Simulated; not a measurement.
**Preparing HfO2 (P2_1/c) as a host crystal**

Before any defect goes in: HfO2 (P2_1/c) at rest, and how it screens a charge.

Calculated with an electronic-structure code; plane-wave PAW DFT, r2SCAN; relaxation of the host's cell and atoms; PAW set soft_1, in the first sound run; inputs show where later runs differ.

## Step 1: Set-up

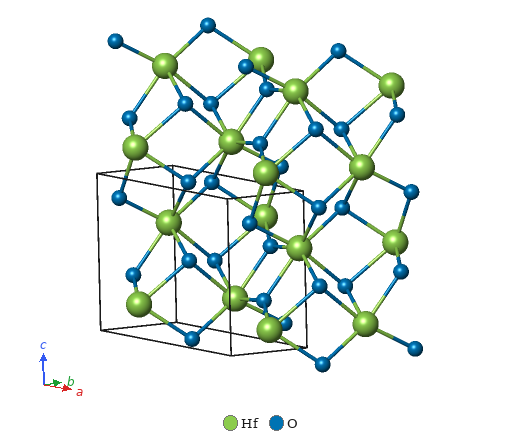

The cell as given, slightly off an axis (hafnium green, oxygen blue). 2×1×2 cells are drawn.

## Step 2: Host cell relaxation

Lattice and positions are set free, within the symmetry that the program keeps.

The input, cell/input.yaml:

```yaml
crystal:
  lattice:
    - [5.094175, 0.0, 0.0]
    - [0.0, 5.1506447, 0.0]
    - [-0.876169, 0.0, 5.2029535]
  atoms:
    - { symbol: Hf, position: [0.27613578, 0.45806468, 0.70790733] }
    - { symbol: Hf, position: [0.72386422, 0.95806468, 0.79209267] }
    - { symbol: Hf, position: [0.72386422, 0.54193532, 0.29209267] }
    - { symbol: Hf, position: [0.27613578, 0.04193532, 0.20790733] }
    - { symbol: O, position: [0.44799782, 0.74252595, 0.97857799] }
    - { symbol: O, position: [0.55200218, 0.24252595, 0.52142201] }
    - { symbol: O, position: [0.55200218, 0.25747405, 0.02142201] }
    - { symbol: O, position: [0.44799782, 0.75747405, 0.47857799] }
    - { symbol: O, position: [0.06836078, 0.33075888, 0.34625278] }
    - { symbol: O, position: [0.93163922, 0.83075888, 0.15374722] }
    - { symbol: O, position: [0.93163922, 0.66924112, 0.65374722] }
    - { symbol: O, position: [0.06836078, 0.16924112, 0.84625278] }
basis:
  ecutwfc: 500
  xc_grid: 2
hamiltonian:
  xc: r2scan
  pseudopotentials: { kind: paw, paw: { folder: soft_1 } }
kpoints:
  mp_grid: { grid: [6, 6, 6] }
scf:
  occupations: { method: fixed }
  max_iter: 100
relax:
  f_tol: 0.005
  max_steps: 60
  cell: {}
output:
  forces: true
  stress: true
checkpoint:
  write: "../cell.run"
  compress: false
  write_wavefunctions: false
  write_every: 100000
```

Command:

```sh
dft run input.yaml --threads 32 --pin off --max-ram 56524MiB --backend cuda --events-out ev --progress --plain --runs-dir out --max-vram 78GiB
```

Numbers of over 12 decimals in the logs are rounded to 6 here.

The log of the run:

```text
Engine: dft, aarch64-unknown-linux-gnu
[...]
Pseudopotential: Hf, paw, valence charge 26, recommended cutoff 500 eV (meta_gga), soft_1/Hf.paw
Pseudopotential: O, paw, valence charge 6, recommended cutoff 500 eV (meta_gga), soft_1/O.paw
Functional definition: r2SCAN
[...]
Crystal: 12 atoms, lattice volume = 136.517 Å³
Basis set: ecut = 500 eV, 3489 PW (Γ), exchange–correlation on 80×80×80 points (8 copies of the dense FFT grid, shifted against one another)
Bands: 92, of which v1, the nominal top of the filled ones, is band 76 counted from 1 (75 counted from 0)
[...]
Space group: P21/c (ITA 14), of the structure as read, at distance tolerance 5.1e-5 Å
k-points: 80 of 216
[...]
relax step   1: F+E_penalty+E_count = -67508.61004110 eV  Δ(F+E_penalty+E_count) = +0.000e0 eV  max|allowed force component| = 8.328e-2 eV/Å  Δτ_max = 0.0000 Å  P = +3.856 GPa  Ω = 136.517 Å³  (11 SCF [...]
[...]
Crystal: 12 atoms, lattice volume = 138.987 Å³
Basis set: ecut = 500 eV, 3559 PW (Γ), exchange–correlation on 80×80×80 points (8 copies of the dense FFT grid, shifted against one another)
[...]
SCF iter   2: F=—  HF=-67508.632795 eV  |F-HF|=—  |Δ(HF+E_count)|=   3.07e-2  Δρ=1.44e-3  dr2=3.28e-3  dr2_τ=1.05e-4  ethr=5.69e-6  ⟨swp⟩=2.9  Hψ=12931  notcnv=0  defer=1120
[...]
SCF iter   7: F=-67508.631642 eV  HF=-67508.631642 eV  |F-HF|=3.00e-7  |Δ(HF+E_count)|=   8.98e-7  Δρ=2.46e-5  dr2=7.84e-7  dr2_τ=1.10e-7  ethr=7.89e-10  ⟨swp⟩=4.0  Hψ=29455  notcnv=0
SCF 2 converged in 7 iterations: F = -67508.631642 eV  dr2 = 7.84e-7
[...]
relax step   7: F+E_penalty+E_count = -67508.63475212 eV  Δ(F+E_penalty+E_count) = -1.167e-3 eV  max|allowed force component| = 1.858e-3 eV/Å  Δτ_max = 0.0000 Å  P = -0.010 GPa  Ω = 138.457 Å³  stress [...]
[...]
--- Relaxed structure (6 steps of the walk, 6 accepted, 1 SCFs on fresh bases) ---
[...]
```

Run time: 8.9 s. Hardware: 1 × NVIDIA GB200 with 32 threads of Arm Neoverse V2, shared host; peak memory 0.98 GiB; 35 s of CPU time.

The steps of the relaxation:

```
step  energy less that of the first step (eV)  largest force component (eV/Å)  pressure (GPa)  volume (Å³)
   1                                   0.0000                          0.0833            3.86       136.52
   2                                  -0.0216                          0.0283           -0.76       138.99
   3                                  -0.0230                          0.0221           -0.06       138.56
   4                                  -0.0232                          0.0074            0.05       138.51
   5                                  -0.0234                          0.0062            0.03       138.50
   6                                  -0.0235                          0.0018            0.00       138.46
   7                                  -0.0247                          0.0019           -0.01       138.46
```

The log counts 1 steps on a newly chosen plane-wave basis, not all of them marked here; energy and pressure can jump at such steps.

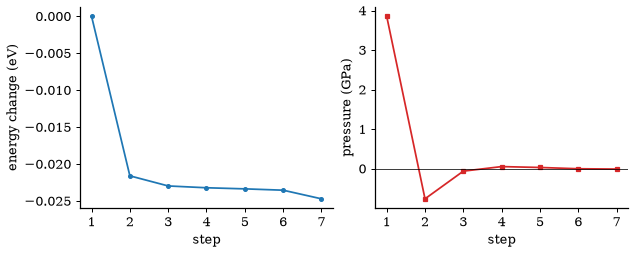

Energy and pressure along the relaxation.

```
     cell as run  before  after  change
           a (Å)   5.094  5.115  +0.4 %
           b (Å)   5.151  5.181  +0.6 %
           c (Å)   5.276  5.297  +0.4 %
           β (°)   99.56  99.46  -0.1 %
volume (Å³/atom)   11.38  11.54  +1.4 %
```

The atoms that moved most (Å, as changes of fractional coordinates times the final cell):

```
atom      dx      dy      dz  length
 O11  -0.010  -0.014   0.010   0.020
  O9   0.010   0.014  -0.010   0.020
 O12   0.010  -0.014  -0.010   0.020
 O10  -0.010   0.014   0.010   0.020
```

Numbers from this step:

| Quantity | Value |
| --- | --- |
| pressure | -0.01023 GPa |

The relaxation ends with a largest force component of 0.0019 eV/Å and a pressure of -0.01 GPa.

## Step 3: Dielectric tensors of the host

The response to a uniform electric field gives the electronic dielectric tensor.

This step: plane-wave PAW DFPT, PBEsol; dielectric tensors, Born charges and zone-centre modes of the host; PAW set soft_1.

The input, eps/input.yaml:

```yaml
crystal:
  lattice:
    - [5.1147252449, 0.0, 0.0043909604]
    - [0.0, 5.1813143374, 0.0]
    - [-0.8752188019, 0.0, 5.2238375711]
  atoms:
    - { symbol: Hf, position: [0.2761773384, 0.4581728403, 0.7082614185] }
    - { symbol: Hf, position: [0.7238226616, 0.9581728403, 0.7917385815] }
    - { symbol: Hf, position: [0.7238226616, 0.5418271597, 0.2917385815] }
    - { symbol: Hf, position: [0.2761773384, 0.0418271597, 0.2082614185] }
    - { symbol: O, position: [0.4479969725, 0.7423715742, 0.9784219222] }
    - { symbol: O, position: [0.5520030275, 0.2423715742, 0.5215780778] }
    - { symbol: O, position: [0.5520030275, 0.2576284258, 0.0215780778] }
    - { symbol: O, position: [0.4479969725, 0.7576284258, 0.4784219222] }
    - { symbol: O, position: [0.0699426689, 0.3334753591, 0.3442632163] }
    - { symbol: O, position: [0.9300573311, 0.8334753591, 0.1557367837] }
    - { symbol: O, position: [0.9300573311, 0.6665246409, 0.6557367837] }
    - { symbol: O, position: [0.0699426689, 0.1665246409, 0.8442632163] }
basis:
  ecutwfc: 420
hamiltonian:
  xc: pbesol
  pseudopotentials: { kind: paw, paw: { folder: soft_1 }, xc_functional: pbe }
kpoints:
  mp_grid: { grid: [5, 5, 5] }
scf:
  occupations: { method: fixed }
  max_iter: 100
phonons:
  method: dfpt
  dielectric: true
  rigid_motions: translations
```

The log of the run:

```text
[...]
Crystal: 12 atoms, lattice volume = 138.457 Å³
Basis set: ecut = 420 eV, 2703 PW (Γ), exchange–correlation on 72×72×72 points (8 copies of the dense FFT grid, shifted against one another)
Bands: 92, of which v1, the nominal top of the filled ones, is band 76 counted from 1 (75 counted from 0)
[...]
k-points: 63 of 125 (irreducible under 1 space group operation, time reversal used)
[...]
SCF iter   1: F=—  HF=-66907.247310 eV  |F-HF|=—  |Δ(HF+E_count)|=         —  Δρ=9.31e-2  dr2=9.73e0  ethr=3.10e-3  ⟨swp⟩=4.0  Hψ=16602  notcnv=0  defer=739
[...]
SCF iter   2: F=—  HF=-66905.007605 eV  |F-HF|=—  |Δ(HF+E_count)|=    2.24e0  Δρ=4.13e-2  dr2=2.20e0  ethr=3.10e-3  ⟨swp⟩=2.0  Hψ=11534  notcnv=0  defer=739
[...]
SCF iter  14: F=-66904.251193 eV  HF=-66904.251193 eV  |F-HF|=1.46e-11  |Δ(HF+E_count)|=  2.91e-11  Δρ=1.45e-7  dr2=2.06e-11  ethr=1.00e-12  ⟨swp⟩=14.7  Hψ=42076  notcnv=0
SCF 1 converged in 14 iterations: F = -66904.251193 eV  dr2 = 2.06e-11
[...]
SCF 1 converged in 5 iterations: F = -66903.964366 eV  dr2 = 8.75e-8
[...]
SCF converged after 14 iterations
[...]
```

Elapsed: 24 s, on 1 × NVIDIA GB200 with 32 threads; peak memory 4.3 GiB.

The column dr2 measures how far the density is from self-consistency, as an energy; F and HF (Harris–Foulkes) agree once it is small.

Electronic dielectric tensor:

```
5.04 0.00 0.14
0.00 5.06 0.00
0.14 0.00 4.74
```

Static dielectric tensor:

```
21.35  0.00  1.58
 0.00 19.46  0.00
 1.58  0.00 15.71
```

The principal values of the electronic dielectric tensor are 4.68, 5.06 and 5.09. The principal values of the static dielectric tensor are 15.30, 19.46 and 21.76.

## Step 4: Primitive cell on a dense mesh

A dense mesh gives the host's converged energy, against which the supercell's sampling is tested.

This step: plane-wave PAW DFT, r2SCAN; single point of the host's primitive cell on a dense mesh; PAW set soft_1.

dense/input.yaml, as its differences from eps/input.yaml of step 3:

```diff
@@ -19,14 +19,11 @@
 basis:
-  ecutwfc: 420
+  ecutwfc: 500
+  xc_grid: 2
 hamiltonian:
-  xc: pbesol
-  pseudopotentials: { kind: paw, paw: { folder: soft_1 }, xc_functional: pbe }
+  xc: r2scan
+  pseudopotentials: { kind: paw, paw: { folder: soft_1 } }
 kpoints:
-  mp_grid: { grid: [5, 5, 5] }
+  mp_grid: { grid: [6, 6, 6] }
 scf:
-  occupations: { method: fixed }
-  max_iter: 100
-phonons:
-  method: dfpt
-  dielectric: true
-  rigid_motions: translations
+  occupations: { method: fermi_dirac, width: 0.01 }
+  max_iter: 80
```

The log of the run:

```text
[...]
Crystal: 12 atoms, lattice volume = 138.457 Å³
Basis set: ecut = 500 eV, 3535 PW (Γ), exchange–correlation on 80×80×80 points (8 copies of the dense FFT grid, shifted against one another)
Bands: 88, of which v1, the nominal top of the filled ones, is band 76 counted from 1 (75 counted from 0)
[...]
k-points: 80 of 216
[...]
SCF iter   2: F=—  HF=-67508.857997 eV  |F-HF|=—  |Δ(HF+E_count)|=   9.43e-1  Δρ=4.47e-2  dr2=2.39e0  dr2_τ=1.63e-1  ethr=3.10e-3  ⟨swp⟩=2.3  Hψ=14787  notcnv=0  defer=482
[...]
SCF iter  10: F=—  HF=-67508.634752 eV  |F-HF|=—  |Δ(HF+E_count)|=   2.31e-7  Δρ=1.08e-5  dr2=1.44e-7  dr2_τ=1.77e-8  ethr=3.95e-9  ⟨swp⟩=2.0  Hψ=11530  notcnv=0  defer=482
SCF iter  11: F=-67508.634752 eV  HF=-67508.634752 eV  |F-HF|=1.09e-9  |Δ(HF+E_count)|=   7.72e-8  Δρ=2.44e-6  dr2=7.72e-9  dr2_τ=2.63e-10  ethr=9.11e-11  ⟨swp⟩=3.0  Hψ=14066  notcnv=0
SCF 1 converged in 11 iterations: F = -67508.634752 eV  dr2 = 7.72e-9
[...]
SCF converged after 11 iterations
Free energy (F): -67508.634752 eV
[...]
Fermi energy:    14.892710 eV
[...]
```

Elapsed: 2.1 s, on 1 × NVIDIA GB200 with 32 threads; peak memory 1 GiB.

## Step 5: Self-consistent run

This step: plane-wave PAW DFT, r2SCAN; single point of the defect-free supercell, a test of its k-points; PAW set soft_1.

System of this step: HfO2 (P2_1/c). The cell holds 96 atoms: 32 Hf and 64 O. Cell: a = 10.229 Å, b = 10.363 Å, c = 10.593 Å, α = 90.0°, β = 99.5°, γ = 90.0°.

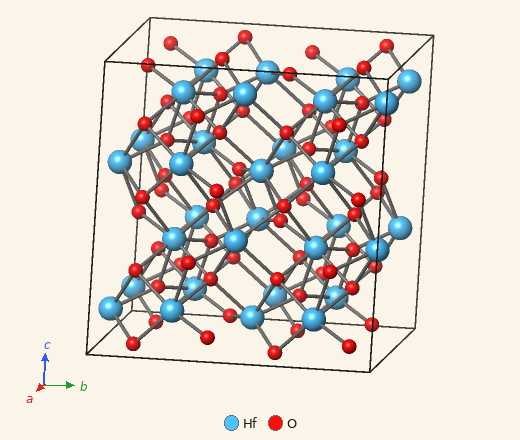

The cell of this step (hafnium blue, oxygen red).

The input, pristine.sampling/input.yaml:

```yaml
crystal:
  lattice:
    - [10.2294504898, 0.0, 0.0087819208]
    - [0.0, 10.3626286749, 0.0]
    - [-1.7504376039, 0.0, 10.4476751421]
  atoms:
    - { symbol: Hf, position: [0.1380886692, 0.2290864202, 0.3541307092] }
    - { symbol: Hf, position: [0.3619113308, 0.4790864202, 0.3958692908] }
    - { symbol: Hf, position: [0.3619113308, 0.2709135798, 0.1458692908] }
    - { symbol: Hf, position: [0.1380886692, 0.0209135798, 0.1041307092] }
    - { symbol: O, position: [0.2239984862, 0.3711857871, 0.4892109611] }
    - { symbol: O, position: [0.2760015138, 0.1211857871, 0.2607890389] }
    - { symbol: O, position: [0.2760015138, 0.1288142129, 0.0107890389] }
    - { symbol: O, position: [0.2239984862, 0.3788142129, 0.2392109611] }
    - { symbol: O, position: [0.0349713344, 0.1667376796, 0.1721316082] }
    - { symbol: O, position: [0.4650286656, 0.4167376796, 0.0778683918] }
    - { symbol: O, position: [0.4650286656, 0.3332623204, 0.3278683918] }
    - { symbol: O, position: [0.0349713344, 0.0832623204, 0.4221316082] }
    - { symbol: Hf, position: [0.1380886692, 0.2290864202, 0.8541307092] }
    - { symbol: Hf, position: [0.3619113308, 0.4790864202, 0.8958692908] }
    - { symbol: Hf, position: [0.3619113308, 0.2709135798, 0.6458692908] }
    - { symbol: Hf, position: [0.1380886692, 0.0209135798, 0.6041307092] }
    - { symbol: O, position: [0.2239984862, 0.3711857871, 0.9892109611] }
    - { symbol: O, position: [0.2760015138, 0.1211857871, 0.7607890389] }
    - { symbol: O, position: [0.2760015138, 0.1288142129, 0.5107890389] }
    - { symbol: O, position: [0.2239984862, 0.3788142129, 0.7392109611] }
    - { symbol: O, position: [0.0349713344, 0.1667376796, 0.6721316081] }
    - { symbol: O, position: [0.4650286656, 0.4167376796, 0.5778683919] }
    - { symbol: O, position: [0.4650286656, 0.3332623204, 0.8278683919] }
    - { symbol: O, position: [0.0349713344, 0.0832623204, 0.9221316082] }
    - { symbol: Hf, position: [0.1380886692, 0.7290864202, 0.3541307092] }
    - { symbol: Hf, position: [0.3619113308, 0.9790864202, 0.3958692908] }
    - { symbol: Hf, position: [0.3619113308, 0.7709135798, 0.1458692908] }
    - { symbol: Hf, position: [0.1380886692, 0.5209135798, 0.1041307092] }
    - { symbol: O, position: [0.2239984862, 0.8711857871, 0.4892109611] }
    - { symbol: O, position: [0.2760015138, 0.6211857871, 0.2607890389] }
[... 60 atom lines left out ...]
    - { symbol: O, position: [0.7760015138, 0.6288142129, 0.5107890389] }
    - { symbol: O, position: [0.7239984862, 0.8788142129, 0.7392109611] }
    - { symbol: O, position: [0.5349713344, 0.6667376796, 0.6721316081] }
    - { symbol: O, position: [0.9650286656, 0.9167376796, 0.5778683919] }
    - { symbol: O, position: [0.9650286656, 0.8332623204, 0.8278683919] }
    - { symbol: O, position: [0.5349713344, 0.5832623204, 0.9221316082] }
basis:
  ecutwfc: 500
  xc_grid: 2
hamiltonian:
  xc: r2scan
  pseudopotentials: { kind: paw, paw: { folder: soft_1 } }
kpoints:
  mp_grid: { grid: [1, 1, 1], shift: [0.25, 0.25, 0.25] }
scf:
  occupations: { method: fermi_dirac, width: 0.01 }
  max_iter: 80
```

The log of the run:

```text
[...]
Crystal: 96 atoms, lattice volume = 1107.655 Å³
Basis set: ecut = 500 eV, 28081 PW (Γ), exchange–correlation on 150×160×160 points (8 copies of the dense FFT grid, shifted against one another)
Bands: 704, of which v1, the nominal top of the filled ones, is band 608 counted from 1 (607 counted from 0)
[...]
k-points: 1
[...]
SCF iter   2: F=—  HF=-540070.864401 eV  |F-HF|=—  |Δ(HF+E_count)|=    7.55e0  Δρ=4.47e-2  dr2=1.91e1  dr2_τ=1.31e0  ethr=3.10e-3  ⟨swp⟩=3.0  Hψ=1431  notcnv=0  defer=88
[...]
SCF iter  10: F=—  HF=-540069.086994 eV  |F-HF|=—  |Δ(HF+E_count)|=   2.42e-6  Δρ=1.16e-5  dr2=1.26e-6  dr2_τ=1.90e-7  ethr=3.87e-9  ⟨swp⟩=2.0  Hψ=1222  notcnv=0  defer=88
SCF iter  11: F=-540069.086995 eV  HF=-540069.086995 eV  |F-HF|=3.78e-7  |Δ(HF+E_count)|=   6.38e-7  Δρ=4.08e-6  dr2=1.41e-7  dr2_τ=2.02e-8  ethr=8.22e-11  ⟨swp⟩=3.0  Hψ=1732  notcnv=0
SCF 1 converged in 11 iterations: F = -540069.086995 eV  dr2 = 1.41e-7
[...]
SCF converged after 11 iterations
Free energy (F): -540069.086995 eV
[...]
Fermi energy:    14.934947 eV
[...]
```

Wall time 1.8 s (1 × NVIDIA GB200 with 32 threads); peak memory 1.3 GiB.

This step gave:

* energy over dense mesh: -9.35e-5 eV/atom

(Continued in part 2 of 2.)

[Logs are printed without paths, hosts, clocks, repeated set-up lines and the standing remarks that a program may print on its own settings, such as how far it seeks lower states.]

[Hosts, paths, dates, database ids (printed as entryN), source tags and the programs' standing remarks are cut or masked in the printed files.]

[Runs of the host that timed out are not shown.]

[For some hosts the program warned that the k-mesh of the response run may be too coarse for force constants and the static dielectric constant; such warnings are not always shown.]
